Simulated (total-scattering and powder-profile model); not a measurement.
# G(r) of BaAl₄ with X-rays and with neutrons

BaAl₄ in the tetragonal space group I4/mmm, with a = 4.563 Å and c = 11.355 Å (computed by DFT). Both functions were computed from this structure, cut at Q = 30 Å⁻¹.

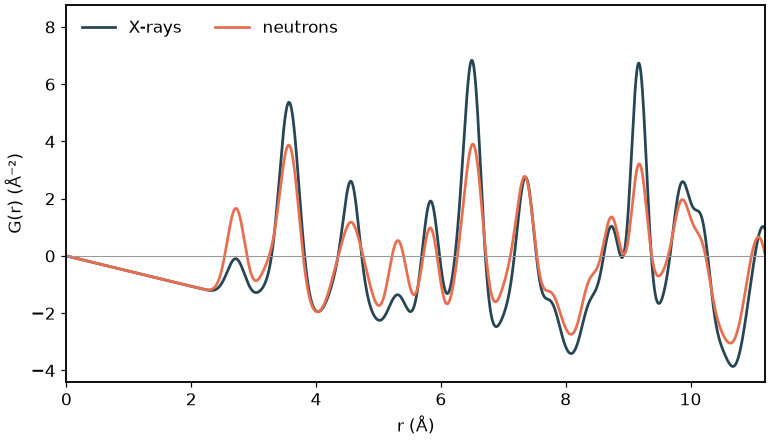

Every pair of atoms contributes at the same distance to both curves, but not with the same weight, since it counts by the product of what both atoms scatter. Ba–Ba pairs, nearest at 4.56 Å, have a weight of 6.72 with X-rays and 1.81 with neutrons (1 would be a pair of average scatterers). X-rays weigh atoms by their electrons (Ba 56 and Al 13), neutrons by nuclear scattering lengths (Ba 5.1 fm and Al 3.4 fm).
